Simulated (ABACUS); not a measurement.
# Band-structure run of BN

- system: BN (R3m, 2 atoms in the cell)
- method: Kohn-Sham DFT of a periodic cell, HCTH407, unnamed-code NC PBE, no spin polarisation (ABACUS 3.10.1)

The structure derives from a Materials Project entry. It belongs to a series of runs on one base structure; here: bands on the converged density.

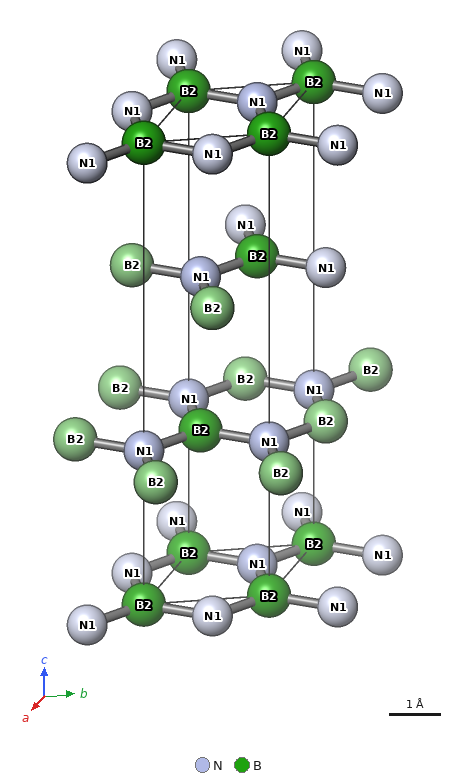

Fig. 1: The input geometry (ball-and-stick view of the cell 3 times as large as that of the calculation, set on its symmetry axes, seen at an oblique angle; neighbours outside the cell are drawn fainter; atoms are numbered from 1 in the order of the input).

Input
```
INPUT_PARAMETERS
suffix              BN
calculation         nscf
basis_type          pw
pseudo_dir          ./
symmetry            -1
dft_functional      GGA_XC_HCTH_407
ecutwfc             92.0
pseudo_rcut         10
nspin               1
nbands              14
ks_solver           dav
smearing_method     fd
smearing_sigma      0.00367493
scf_thr             1e-08
scf_nmax            100
mixing_type         broyden
mixing_beta         0.7
init_chg            file
pw_diag_thr         1e-07
out_band            1
kpar                4
```

File STRU
```
ATOMIC_SPECIES
N 14.0070 N.upf
B 10.8100 B.upf

LATTICE_CONSTANT
1.8897261246

LATTICE_VECTORS
3.6692997700 0.0000000000 0.0000000000
2.8161093427 2.3522944059 0.0000000000
2.8161093427 1.0214187167 2.1189603057

ATOMIC_POSITIONS
Direct

N
0.0
1
0.6672382000 0.6672382000 0.6672382000 1 1 1

B
0.0
1
0.0003288000 0.0003288000 0.0003288000 1 1 1
```

File KPT
```
K_POINTS
13
Line
0.00000000 0.00000000 0.00000000 10 // G
0.50000000 0.00000000 0.00000000 10 // L
0.50000000 0.19724198 -0.19724198 1 // B1
0.80275802 0.50000000 0.19724198 10 // B
0.50000000 0.50000000 0.50000000 10 // Z
0.00000000 0.00000000 0.00000000 10 // G
0.34862099 0.00000000 -0.34862099 1 // X
0.65137901 0.34862099 0.00000000 10 // Q
0.50000000 0.50000000 0.00000000 10 // F
0.65137901 0.65137901 0.19724198 10 // P1
0.50000000 0.50000000 0.50000000 1 // Z
0.50000000 0.00000000 0.00000000 10 // L
0.80275802 0.34862099 0.34862099 1 // P
```

Machine: 4 threads of Intel Xeon @ 2.50GHz (Skylake/Cascade Lake), 16 GiB of memory available, shared host.

Run as:
```bash
OMP_NUM_THREADS=1 mpirun -np 4 abacus > log
```

The program's output
```
ABACUS v3.10.1

               Atomic-orbital Based Ab-initio Computation at UStc

 ------------------------------------------------------------------------------------

 READING GENERAL INFORMATION
                           global_out_dir = OUT.BN/
                           global_in_card = INPUT
                               pseudo_dir = ./
                              orbital_dir =
                                    DSIZE = 4
                                    GSIZE = 1

 READING UNITCELL INFORMATION
                                    ntype = 2
                  lattice constant (Bohr) = 1.88973
              lattice constant (Angstrom) = 1

 READING ATOM TYPE 1
                               atom label = N
                      L=0, number of zeta = 1
                      L=1, number of zeta = 1
                      L=2, number of zeta = 1
             number of atom for this type = 1

 READING ATOM TYPE 2
                               atom label = B
                      L=0, number of zeta = 1
                      L=1, number of zeta = 1
                      L=2, number of zeta = 1
             number of atom for this type = 1

                        TOTAL ATOM NUMBER = 2
DIRECT COORDINATES
    atom                   x                   y                   z     mag                  vx                  vy                  vz
taud_N1            0.6672382000        0.6672382000        0.6672382000  0.0000        0.0000000000        0.0000000000        0.0000000000
taud_B1            0.0003288000        0.0003288000        0.0003288000  0.0000        0.0000000000        0.0000000000        0.0000000000

                          Volume (Bohr^3) = 123.422
                             Volume (A^3) = 18.2893

 Lattice vectors: (Cartesian coordinate: in unit of a_0)
              +3.6693                  +0                  +0
             +2.81611            +2.35229                  +0
             +2.81611            +1.02142            +2.11896
 Reciprocal vectors: (Cartesian coordinate: in unit of 2 pi/a_0)
            +0.272532           -0.326268           -0.204922
                   -0           +0.425117           -0.204922
                   +0                  -0            +0.47193
 The esolver type has been set to : ksdft_pw

                PAO radial cut off (Bohr) = 10

 Read in pseudopotential file is N.upf
                     pseudopotential type = NC
          exchange-correlation functional = PBE
                 nonlocal core correction = 1
                        valence electrons = 5
                                     lmax = 1
                           number of zeta = 2
                     number of projectors = 4
                           L of projector = 0
                           L of projector = 0
                           L of projector = 1
                           L of projector = 1
 XC functional updated to : GGA_XC_HCTH_407
          exchange-correlation functional = GGA_XC_HCTH_407
                PAO radial cut off (Bohr) = 10

 Read in pseudopotential file is B.upf
                     pseudopotential type = NC
          exchange-correlation functional = PBE
                 nonlocal core correction = 1
                        valence electrons = 3
                                     lmax = 1
                           number of zeta = 2
                     number of projectors = 4
                           L of projector = 0
                           L of projector = 0
                           L of projector = 1
                           L of projector = 1
 XC functional updated to : GGA_XC_HCTH_407
          exchange-correlation functional = GGA_XC_HCTH_407
     initial pseudo atomic orbital number = 8

 SETUP THE ELECTRONS NUMBER
             electron number of element N = 5
       total electron number of element N = 5
             electron number of element B = 3
       total electron number of element B = 3
            AUTOSET number of electrons:  = 8
                           occupied bands = 4
                                   NBANDS = 14
                                   NLOCAL = 18

 SETUP THE PLANE WAVE BASIS
 energy cutoff for charge/potential (unit:Ry) = 368
            fft grid for charge/potential = [ 45, 45, 45 ]
                        fft grid division = [ 1, 1, 1 ]
        big fft grid for charge/potential = [ 45, 45, 45 ]
                                     nbxx = 91125
                                     nrxx = 91125

 SETUP PLANE WAVES FOR CHARGE/POTENTIAL
                    number of plane waves = 14733
                         number of sticks = 909

 PARALLEL PW FOR CHARGE/POTENTIAL
     PROC   COLUMNS(POT)             PW
        1            909          14733
 --------------- sum -------------------
        1            909          14733
                            number of |g| = 1180
                                  max |g| = 33.2591
                                  min |g| = 0

----------- Double Check Mixing Parameters Begin ------------
mixing_type: broyden
mixing_beta: 0.7
mixing_gg0: 1
mixing_gg0_min: 0.1
mixing_ndim: 8
----------- Double Check Mixing Parameters End ------------

 SETUP K-POINTS
                                    nspin = 1
                                   nkstot = 94
K-POINTS DIRECT COORDINATES
 KPOINTS    DIRECT_X    DIRECT_Y    DIRECT_Z  WEIGHT
       1  0.00000000  0.00000000  0.00000000  1.0000
       2  0.05000000  0.00000000  0.00000000  1.0000
       3  0.10000000  0.00000000  0.00000000  1.0000
       4  0.15000000  0.00000000  0.00000000  1.0000
       5  0.20000000  0.00000000  0.00000000  1.0000
       6  0.25000000  0.00000000  0.00000000  1.0000
       7  0.30000000  0.00000000  0.00000000  1.0000
       8  0.35000000  0.00000000  0.00000000  1.0000
       9  0.40000000  0.00000000  0.00000000  1.0000
      10  0.45000000  0.00000000  0.00000000  1.0000
      11  0.50000000  0.00000000  0.00000000  1.0000
      12  0.50000000  0.01972420 -0.01972420  1.0000
      13  0.50000000  0.03944840 -0.03944840  1.0000
      14  0.50000000  0.05917259 -0.05917259  1.0000
      15  0.50000000  0.07889679 -0.07889679  1.0000
      16  0.50000000  0.09862099 -0.09862099  1.0000
      17  0.50000000  0.11834519 -0.11834519  1.0000
      18  0.50000000  0.13806939 -0.13806939  1.0000
      19  0.50000000  0.15779358 -0.15779358  1.0000
      20  0.50000000  0.17751778 -0.17751778  1.0000
      21  0.50000000  0.19724198 -0.19724198  1.0000
      22  0.80275802  0.50000000  0.19724198  1.0000
      23  0.77248222  0.50000000  0.22751778  1.0000
      24  0.74220642  0.50000000  0.25779358  1.0000
      25  0.71193061  0.50000000  0.28806939  1.0000
      26  0.68165481  0.50000000  0.31834519  1.0000
      27  0.65137901  0.50000000  0.34862099  1.0000
      28  0.62110321  0.50000000  0.37889679  1.0000
      29  0.59082741  0.50000000  0.40917259  1.0000
      30  0.56055160  0.50000000  0.43944840  1.0000
[... 64 further k points ...]

           k-point number in this process = 24
       minimum distributed K point number = 23

[... K-POINTS CARTESIAN COORDINATES: 24 rows ...]

[... K-POINTS DIRECT COORDINATES: 24 rows ...]

 SETUP PLANE WAVES FOR WAVE FUNCTIONS
     energy cutoff for wavefunc (unit:Ry) = 92
              fft grid for wave functions = [ 45, 45, 45 ]
                    number of plane waves = 2397
                         number of sticks = 267

 PARALLEL PW FOR WAVE FUNCTIONS
     PROC   COLUMNS(POT)             PW
        1            267           2397
 --------------- sum -------------------
        1            267           2397

 SETUP NONLOCAL PSEUDOPOTENTIALS IN PLANE WAVE BASIS
 N non-local projectors:
 projector 1 L=0
 projector 2 L=0
 projector 3 L=1
 projector 4 L=1
 B non-local projectors:
 projector 1 L=0
 projector 2 L=0
 projector 3 L=1
 projector 4 L=1
      TOTAL NUMBER OF NONLOCAL PROJECTORS = 16

 Init Non-Local PseudoPotential table :
 Init Non-Local-Pseudopotential done.

                                     npwx = 1851

 Make real space PAO into reciprocal space.
       max mesh points in Pseudopotential = 1001
     dq(describe PAO in reciprocal space) = 0.01
                                    max q = 1155

 number of pseudo atomic orbitals for N is 2
WARNING: norm of atomic wavefunction # 2 of atomic type N is 0.999999, renormalized

 number of pseudo atomic orbitals for B is 2
WARNING: norm of atomic wavefunction # 2 of atomic type B is 0.999876, renormalized

 -------------------------------------------
 NONSELF-CONSISTENT
 -------------------------------------------
                                 init_chg = file
 try to read charge from file
 Read in the charge density: OUT.BN//BN-CHARGE-DENSITY.restart

 PW ALGORITHM --------------- ION=   1  ELEC=   1--------------------------------
 k(1/94) Iter steps (avg)=14 threshold=1e-07
 k(2/94) Iter steps (avg)=17 threshold=1e-07
 k(3/94) Iter steps (avg)=17 threshold=1e-07
 k(4/94) Iter steps (avg)=15 threshold=1e-07
 k(5/94) Iter steps (avg)=17 threshold=1e-07
 k(6/94) Iter steps (avg)=14 threshold=1e-07
 k(7/94) Iter steps (avg)=13 threshold=1e-07
 k(8/94) Iter steps (avg)=14 threshold=1e-07
 k(9/94) Iter steps (avg)=15 threshold=1e-07
 k(10/94) Iter steps (avg)=14 threshold=1e-07
 k(11/94) Iter steps (avg)=14 threshold=1e-07
 k(12/94) Iter steps (avg)=15 threshold=1e-07
 k(13/94) Iter steps (avg)=16 threshold=1e-07
 k(14/94) Iter steps (avg)=15 threshold=1e-07
 k(15/94) Iter steps (avg)=15 threshold=1e-07
 k(16/94) Iter steps (avg)=19 threshold=1e-07
 k(17/94) Iter steps (avg)=17 threshold=1e-07
 k(18/94) Iter steps (avg)=14 threshold=1e-07
 k(19/94) Iter steps (avg)=15 threshold=1e-07
 k(20/94) Iter steps (avg)=14 threshold=1e-07
 k(21/94) Iter steps (avg)=14 threshold=1e-07
 k(22/94) Iter steps (avg)=14 threshold=1e-07
 k(23/94) Iter steps (avg)=13 threshold=1e-07
 k(24/94) Iter steps (avg)=13 threshold=1e-07
[... levels at 24 k points of this process ...]

 Density error is 0.00000000000
                          Error Threshold = 1.00000000000e-07
----------------------------------------------------------
     Energy           Rydberg                 eV
----------------------------------------------------------
 E_KohnSham     -27.9390935059       -380.1308686345
 E_KS(sigma->0) -27.9390935059       -380.1308686345
 E_Harris       -27.9390935059       -380.1308686345
 E_band         -1.5447580146        -21.0175110297
 E_one_elec     -8.5687279932        -116.5835253200
 E_Hartree      8.6660810429         117.9080815132
 E_xc           -10.0156816923       -136.2703403695
 E_Ewald        -18.0207648632       -245.1850844582
 E_entropy(-TS) 0.0000000000         0.0000000000
 E_descf        0.0000000000         0.0000000000
 E_exx          0.0000000000         0.0000000000
 E_Fermi        0.4671122549         6.3553882729
----------------------------------------------------------

 charge density convergence is achieved
 final etot is -380.13086863 eV
 EFERMI = 6.3553882729 eV

 STATE ENERGY(eV) AND OCCUPATIONS    NSPIN == 1
 1/24 kpoint (Cartesian) = 0.0000 0.0000 0.0000 (1837 pws)
       1       -13.4019      0.0212766
       2       0.217248      0.0212766
       3        2.99097      0.0212766
       4        2.99097      0.0212766
       5        10.3407    5.15270e-37
       6        16.0269    2.10007e-86
       7        16.0269    2.10007e-86
       8        17.5269        0.00000
       9        19.2636        0.00000
      10        30.8079        0.00000
      11        32.8563        0.00000
      12        33.6442        0.00000
      13        33.6442        0.00000
      14        36.7706        0.00000

 2/24 kpoint (Cartesian) = 0.013627 -0.016313 -0.010246 (1842 pws)
       1       -13.3527      0.0212766
       2       0.271220      0.0212766
       3        2.78357      0.0212766
       4        2.89584      0.0212766
       5        10.4430    6.65613e-38
       6        16.0134    2.75216e-86
       7        16.2430    2.78690e-88
       8        17.3546        0.00000
       9        19.4153        0.00000
      10        30.9373        0.00000
      11        32.0553        0.00000
      12        32.9870        0.00000
      13        33.6875        0.00000
      14        37.3032        0.00000

 3/24 kpoint (Cartesian) = 0.027253 -0.032627 -0.020492 (1845 pws)
       1       -13.2063      0.0212766
       2       0.432156      0.0212766
       3        2.20503      0.0212766
       4        2.63263      0.0212766
       5        10.7319    2.06151e-40
       6        15.9779    5.59431e-86
       7        16.8615        0.00000
       8        16.8665        0.00000
       9        19.8399        0.00000
      10        30.4045        0.00000
      11        31.3590        0.00000
      12        31.8109        0.00000
      13        33.8885        0.00000
      14        37.9975        0.00000

 4/24 kpoint (Cartesian) = 0.040880 -0.048940 -0.030738 (1851 pws)
       1       -12.9657      0.0212766
       2       0.695424      0.0212766
       3        1.35726      0.0212766
       4        2.25508      0.0212766
       5        11.1686    3.31854e-44
       6        15.9198    1.78793e-85
       7        16.1227    3.08803e-87
       8        17.8352        0.00000
       9        20.4605        0.00000
      10        28.7614        0.00000
      11        30.6414        0.00000
      12        31.8303        0.00000
      13        34.1034        0.00000
      14        38.3632        0.00000

 5/24 kpoint (Cartesian) = 0.054506 -0.065254 -0.040984 (1841 pws)
       1       -12.6366      0.0212766
       2       0.333829      0.0212766
       3        1.06919      0.0212766
       4        1.82436      0.0212766
       5        11.7092    6.68450e-49
       6        15.1604    7.06097e-79
       7        15.9208    1.75300e-85
       8        19.0717        0.00000
       9        21.1754        0.00000
      10        27.2736        0.00000
      11        29.5884        0.00000
      12        32.0851        0.00000
      13        34.2558        0.00000
      14        38.0616        0.00000

 6/24 kpoint (Cartesian) = 0.068133 -0.081567 -0.051231 (1842 pws)
       1       -12.2290      0.0212766
       2      -0.751746      0.0212766
       3        1.39281      0.0212766
       4        1.52136      0.0212766
       5        12.2702    8.96766e-54
       6        14.1754    2.53358e-70
       7        15.9351    1.31739e-85
       8        20.4960        0.00000
       9        21.8493        0.00000
      10        26.0526        0.00000
      11        28.6821        0.00000
      12        31.6358        0.00000
      13        34.4575        0.00000
      14        37.4507        0.00000

[... levels at 18 further k points ...]

 --------------------------------------------
 !FINAL_ETOT_IS -380.1308686345265 eV
 --------------------------------------------

 Output bands in file: OUT.BN/BANDS_1.dat
```

Standard output
```
ABACUS v3.10.1

               Atomic-orbital Based Ab-initio Computation at UStc

 dft_functional readin is: GGA_XC_HCTH_407
 dft_functional in pseudopot file is: PBE
 Please make sure this is what you need
 dft_functional readin is: GGA_XC_HCTH_407
 dft_functional in pseudopot file is: PBE
 Please make sure this is what you need
 UNIFORM GRID DIM        : 45 * 45 * 45
 UNIFORM GRID DIM(BIG)   : 45 * 45 * 45
func,idGGA_XC_HCTH_407 164
 ---------------------------------------------------------
 ---------------------------------------------------------
 SPIN    KPOINTS         PROCESSORS  THREADS
 1       94              4           4
 ---------------------------------------------------------
 Use plane wave basis
 ---------------------------------------------------------
 ELEMENT NATOM       XC
 N       1
 B       1
 ---------------------------------------------------------
 Initial plane wave basis and FFT box
 ---------------------------------------------------------
 -------------------------------------------
 NONSELF-CONSISTENT :
 -------------------------------------------
 START CHARGE      : file
 ITER       ETOT/eV          EDIFF/eV         DRHO     TIME/s
 DA1     -3.80130869e+02   0.00000000e+00   0.0000e+00   8.74
```

Results in brief

| quantity | value |
| --- | --- |
| outcome | converged |
| space group (tolerance 0.01 Å) | R3m (160) |
| electrons treated | 8 |
| Fermi energy of the self-consistent step | 6.336 eV |
| gap on the band path | 4.53 eV |
| wall time | 9.4 s (CPU time 37 s) |
| peak memory | 0.36 GiB |
